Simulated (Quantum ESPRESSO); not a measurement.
# Collinear magnetic orders of SrFe2As2 with Quantum ESPRESSO, part 2 of 2

A self-consistent run ends on one state, which hangs on the start. Several orders of SrFe2As2 are started in Quantum ESPRESSO and their energies compared.

Quantum ESPRESSO 7.5; PBE; plane waves with GBRV 1.5 PBE potentials, no spin-orbit coupling.

So far, integrated |m| (μB): step 2 (run 1 (ferro ++)) 4.43; step 3 (antiferromagnetic, Kohn–Sham states 36, start moments [0.0 …) 4.18.

## (4) Run 3, typed as antiferro q=(1/2,1/2,1/2) +−+−

This order needs a doubled cell of 10 atoms. The wavevector q is in fractions of the reciprocal vectors of the crystal's primitive cell, as the cells of these inputs are built from it; moments change sign between cells as cos(2π q·R).

File pw.in:

```
&CONTROL
  calculation = 'scf'
  prefix = 'pwscf'
  outdir = './tmp'
  pseudo_dir = './pseudo'
  disk_io = 'nowf'
/
&SYSTEM
  ibrav = 0
  celldm(1) = 8
  nat = 10
  ntyp = 4
  ecutwfc = 40
  ecutrho = 280
  nbnd = 67
  occupations = 'smearing'
  smearing = 'fd'
  degauss = 0.00367493
  nspin = 2
  starting_magnetization(1) = 0
  starting_magnetization(2) = 0.175
  starting_magnetization(3) = -0.175
  starting_magnetization(4) = 0
/
&ELECTRONS
  conv_thr = 2d-08
  electron_maxstep = 150
  mixing_beta = 0.3
/
ATOMIC_SPECIES
Sr     87.6200 sr_pbe_v1.uspp.F.UPF
Fe1    55.8450 fe_pbe_v1.5.uspp.F.UPF
Fe2    55.8450 fe_pbe_v1.5.uspp.F.UPF
As     74.9216 as_pbe_v1.uspp.F.UPF
CELL_PARAMETERS alat
  -0.9269815288586    0.9269815288586    2.9206662119154
   0.0000000000000    0.0000000000000    2.9206662119154
   0.0000000000000    0.9269815288586    0.0000000000000
ATOMIC_POSITIONS crystal
Sr      0.0000000000    0.0000000000    0.0000000000
Sr      0.5000000000    0.0000000000    0.0000000000
Fe1     0.5000000000    0.7500000000    0.5000000000
Fe2     0.0000000000    0.7500000000    0.5000000000
Fe1     0.0000000000    0.2500000000    0.5000000000
Fe2     0.5000000000    0.2500000000    0.5000000000
As      0.0000000000    0.3600000000    0.0000000000
As      0.5000000000    0.3600000000    0.0000000000
As      0.0000000000    0.6400000000    0.0000000000
As      0.5000000000    0.6400000000    0.0000000000
K_POINTS automatic
6 12 12 0 0 0
```

On the command line:

```
$ OMP_NUM_THREADS=1 mpirun -n 4 pw.x -nk 4 -in pw.in > pw.out
```

Output:

```text
     [... lines left out ...]
Program PWSCF v.7.5 starts
     [... lines left out ...]
     number of atoms/cell      =           10
     [... lines left out ...]
     number of electrons       =       104.00
     number of Kohn-Sham states=           67
     kinetic-energy cutoff     =      40.0000  Ry
     charge density cutoff     =     280.0000  Ry
     scf convergence threshold =      2.0E-08
     [... lines left out ...]
     16 Sym. Ops., with inversion, found ( 8 have fractional translation)
     [... lines left out ...]
     number of k points=   100  Fermi-Dirac smearing, width (Ry)=  0.0037
     [... lines left out ...]
     iteration # 20     ecut=    40.00 Ry     beta= 0.30
     [... lines left out ...]
     Magnetic moment per site  (integrated on atomic sphere of radius R)
     atom   1 (R=0.319)  charge=  8.2602  magn=  0.0000
     atom   2 (R=0.319)  charge=  8.2602  magn=  0.0000
     atom   3 (R=0.233)  charge= 14.2235  magn=  1.9121
     atom   4 (R=0.233)  charge= 14.2235  magn= -1.9119
     atom   5 (R=0.233)  charge= 14.2235  magn=  1.9121
     atom   6 (R=0.233)  charge= 14.2235  magn= -1.9119
     atom   7 (R=0.233)  charge=  2.5929  magn= -0.0499
     atom   8 (R=0.233)  charge=  2.5928  magn=  0.0499
     atom   9 (R=0.233)  charge=  2.5928  magn=  0.0499
     atom  10 (R=0.233)  charge=  2.5929  magn= -0.0499
     [... lines left out ...]
     the Fermi energy is    11.0777 ev
!    total energy              =   -1303.10461207 Ry
     estimated scf accuracy    <       0.00000002 Ry
     smearing contrib. (-TS)   =      -0.00675697 Ry
     [... lines left out ...]
     total magnetization       =     0.00 Bohr mag/cell
     absolute magnetization    =     8.42 Bohr mag/cell
     convergence has been achieved in  20 iterations
```

Run time: 22 min. Hardware: 4 MPI ranks of Intel Xeon 6975P-C (Granite Rapids), shared host; peak memory 2.2 GiB; 77 min of CPU time.

Spin moment in the atom's sphere by atom:

| atom | spin moment in the atom's sphere (μB) |
| --- | --- |
| Sr1 | 0.00 |
| Sr2 | 0.00 |
| Fe3 | 1.91 |
| Fe4 | -1.91 |
| Fe5 | 1.91 |
| Fe6 | -1.91 |
| As7 | -0.05 |
| As8 | 0.05 |
| As9 | 0.05 |
| As10 | -0.05 |

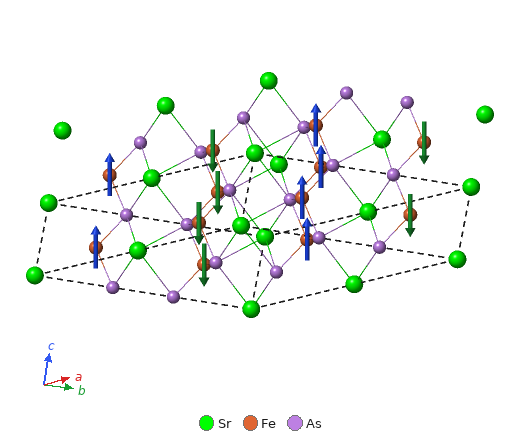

Spin moment in the atom's sphere as arrows, the longest 1.91 μB. Up and down stand for the sign. Arrows give size and sign along the axis of quantisation, drawn up and down the page. The two directions have two colours. Bonds to atoms that aren't drawn are left out. 1×1×2 cells are drawn. Some periodic images of atoms are drawn too.

Read from the output:

```yaml
smearing_term_ts: 0.09193 eV
net_moment: 0 μB
integrated_m: 8.421 μB
final_state: antiferromagnetic
```

## (5) Start 4: antiferro q=(0,0,1/2) +−+−

The cell is doubled to 10 atoms to hold this order.

File pw.in:

```
&CONTROL
  calculation = 'scf'
  prefix = 'pwscf'
  outdir = './tmp'
  pseudo_dir = './pseudo'
  disk_io = 'nowf'
/
&SYSTEM
  ibrav = 0
  celldm(1) = 8
  nat = 10
  ntyp = 4
  ecutwfc = 40
  ecutrho = 280
  nbnd = 67
  occupations = 'smearing'
  smearing = 'fd'
  degauss = 0.00367493
  nspin = 2
  starting_magnetization(1) = 0
  starting_magnetization(2) = 0.175
  starting_magnetization(3) = -0.175
  starting_magnetization(4) = 0
/
&ELECTRONS
  conv_thr = 2d-08
  electron_maxstep = 150
  mixing_beta = 0.3
/
ATOMIC_SPECIES
Sr     87.6200 sr_pbe_v1.uspp.F.UPF
Fe1    55.8450 fe_pbe_v1.5.uspp.F.UPF
Fe2    55.8450 fe_pbe_v1.5.uspp.F.UPF
As     74.9216 as_pbe_v1.uspp.F.UPF
CELL_PARAMETERS alat
  -0.4634907644293    0.4634907644293    1.4603331059577
   0.4634907644293   -0.4634907644293    1.4603331059577
   0.9269815288586    0.9269815288586   -2.9206662119154
ATOMIC_POSITIONS crystal
Sr      0.0000000000    0.0000000000    0.0000000000
Sr      0.0000000000    0.0000000000    0.5000000000
Fe1     0.2500000000    0.7500000000    0.2500000000
Fe2     0.2500000000    0.7500000000    0.7500000000
Fe1     0.7500000000    0.2500000000    0.2500000000
Fe2     0.7500000000    0.2500000000    0.7500000000
As      0.3600000000    0.3600000000    0.0000000000
As      0.3600000000    0.3600000000    0.5000000000
As      0.6400000000    0.6400000000    0.0000000000
As      0.6400000000    0.6400000000    0.5000000000
K_POINTS automatic
12 12 6 0 0 0
```

Output:

```text
     [... lines left out ...]
Program PWSCF v.7.5 starts
     [... lines left out ...]
     number of atoms/cell      =           10
     [... lines left out ...]
     number of electrons       =       104.00
     number of Kohn-Sham states=           67
     kinetic-energy cutoff     =      40.0000  Ry
     charge density cutoff     =     280.0000  Ry
     scf convergence threshold =      2.0E-08
     [... lines left out ...]
      8 Sym. Ops., with inversion, found ( 4 have fractional translation)
     [... lines left out ...]
     number of k points=   154  Fermi-Dirac smearing, width (Ry)=  0.0037
     [... lines left out ...]
     iteration # 18     ecut=    40.00 Ry     beta= 0.30
     [... lines left out ...]
     Magnetic moment per site  (integrated on atomic sphere of radius R)
     atom   1 (R=0.319)  charge=  8.2529  magn= -0.0000
     atom   2 (R=0.319)  charge=  8.2529  magn= -0.0000
     atom   3 (R=0.233)  charge= 14.2244  magn=  2.0328
     atom   4 (R=0.233)  charge= 14.2244  magn= -2.0328
     atom   5 (R=0.233)  charge= 14.2244  magn=  2.0328
     atom   6 (R=0.233)  charge= 14.2244  magn= -2.0328
     atom   7 (R=0.233)  charge=  2.6042  magn=  0.0000
     atom   8 (R=0.233)  charge=  2.6042  magn=  0.0000
     atom   9 (R=0.233)  charge=  2.6042  magn=  0.0000
     atom  10 (R=0.233)  charge=  2.6042  magn=  0.0000
     [... lines left out ...]
     the Fermi energy is    11.0245 ev
!    total energy              =   -1303.16079386 Ry
     estimated scf accuracy    <          2.7E-09 Ry
     smearing contrib. (-TS)   =      -0.00248052 Ry
     [... lines left out ...]
     total magnetization       =     0.00 Bohr mag/cell
     absolute magnetization    =     9.24 Bohr mag/cell
     convergence has been achieved in  18 iterations
```

It took 32 min on 4 MPI ranks; peak memory 3.1 GiB.

Numbers from this step:

```
smearing term TS : 0.03375 eV
net moment       : 0 μB
integrated |m|   : 9.236 μB
final state      : antiferromagnetic
largest moment   : 2.033 μB
```

## (6) Start 5: no spin polarisation

File pw.in:

```
&CONTROL
  calculation = 'scf'
  prefix = 'pwscf'
  outdir = './tmp'
  pseudo_dir = './pseudo'
  disk_io = 'nowf'
/
&SYSTEM
  ibrav = 0
  celldm(1) = 8
  nat = 5
  ntyp = 3
  ecutwfc = 40
  ecutrho = 280
  nbnd = 36
  occupations = 'smearing'
  smearing = 'fd'
  degauss = 0.00367493
/
&ELECTRONS
  conv_thr = 1d-08
  electron_maxstep = 150
  mixing_beta = 0.3
/
ATOMIC_SPECIES
Sr     87.6200 sr_pbe_v1.uspp.F.UPF
Fe     55.8450 fe_pbe_v1.5.uspp.F.UPF
As     74.9216 as_pbe_v1.uspp.F.UPF
CELL_PARAMETERS alat
  -0.4634907644293    0.4634907644293    1.4603331059577
   0.4634907644293   -0.4634907644293    1.4603331059577
   0.4634907644293    0.4634907644293   -1.4603331059577
ATOMIC_POSITIONS crystal
Sr      0.0000000000    0.0000000000    0.0000000000
Fe      0.2500000000    0.7500000000    0.5000000000
Fe      0.7500000000    0.2500000000    0.5000000000
As      0.3600000000    0.3600000000    0.0000000000
As      0.6400000000    0.6400000000    0.0000000000
K_POINTS automatic
12 12 12 0 0 0
```

Output:

```text
     [... lines left out ...]
Program PWSCF v.7.5 starts
     [... lines left out ...]
     number of atoms/cell      =            5
     [... lines left out ...]
     number of electrons       =        52.00
     number of Kohn-Sham states=           36
     kinetic-energy cutoff     =      40.0000  Ry
     charge density cutoff     =     280.0000  Ry
     scf convergence threshold =      1.0E-08
     [... lines left out ...]
     16 Sym. Ops., with inversion, found
     [... lines left out ...]
     number of k points=   163  Fermi-Dirac smearing, width (Ry)=  0.0037
     [... lines left out ...]
     iteration # 12     ecut=    40.00 Ry     beta= 0.30
     [... lines left out ...]
     the Fermi energy is    10.9519 ev
!    total energy              =    -651.55560365 Ry
     estimated scf accuracy    <          4.3E-09 Ry
     smearing contrib. (-TS)   =      -0.00304465 Ry
     [... lines left out ...]
     convergence has been achieved in  12 iterations
```

It took 3.1 min on 4 MPI ranks; peak memory 0.75 GiB; 11 min of CPU time.

Numbers from this step:

| Quantity | Value |
| --- | --- |
| smearing term TS | 0.04142 eV |
| final state | non-magnetic (no spin polarisation) |

## (7) Energies of the orders

An order is kept where moments of 0.15 μB or more survive with the typed signs; meshes match where a doubled cell samples the same k points as the first cell.

Orders:

| start | final state | typed order kept | energy over the lowest (meV a seeded atom) | largest site moment (μB) | net moment (μB a cell of the first run) | mesh matched | CPU time (s) |
| --- | --- | --- | --- | --- | --- | --- | --- |
| ferro ++ | ferromagnetic | yes | 187.1 | 1.994 | 3.998 | yes | 1549 |
| antiferro +- | antiferromagnetic | yes | 73.57 | 1.854 | 0 | yes | 1822 |
| antiferro q=(1/2,1/2,1/2) +-+- | antiferromagnetic | yes | 191.1 | 1.912 | 0 | yes | 4619 |
| antiferro q=(0,0,1/2) +-+- | antiferromagnetic | yes | 0 | 2.033 | 0 | yes | 6824 |
| no spin polarisation | non-magnetic | - | 168.7 | 0 | 0 | yes | 640.3 |

## (8) Outcome

```json
{
 "lowest state found": "antiferromagnetic (from antiferro q=(0,0,1/2) +-+-)",
 "largest site moment": "2.03 μB",
 "next state with moments": "antiferromagnetic, 73.6 meV a seeded atom higher",
 "state without moments": "169 meV a seeded atom higher"
}
```

**Reading.** This is the lowest of 5 collinear or spinless starts, no proof of the ground state.

[Logs and program files are shortened in this print: banners, set-up blocks, solver, clock and traceback lines can be left out without a mark of their own.]

[Logs are printed without paths, hosts, clocks, repeated set-up lines and the standing remarks that a program may print on its own settings, such as how far it seeks lower states.]

[Hosts, paths, dates, database ids (printed as entryN), source tags and the programs' standing remarks are cut or masked in the printed files.]

[Where a cell is said to come from a database of computed structures, the database is the Materials Project.]
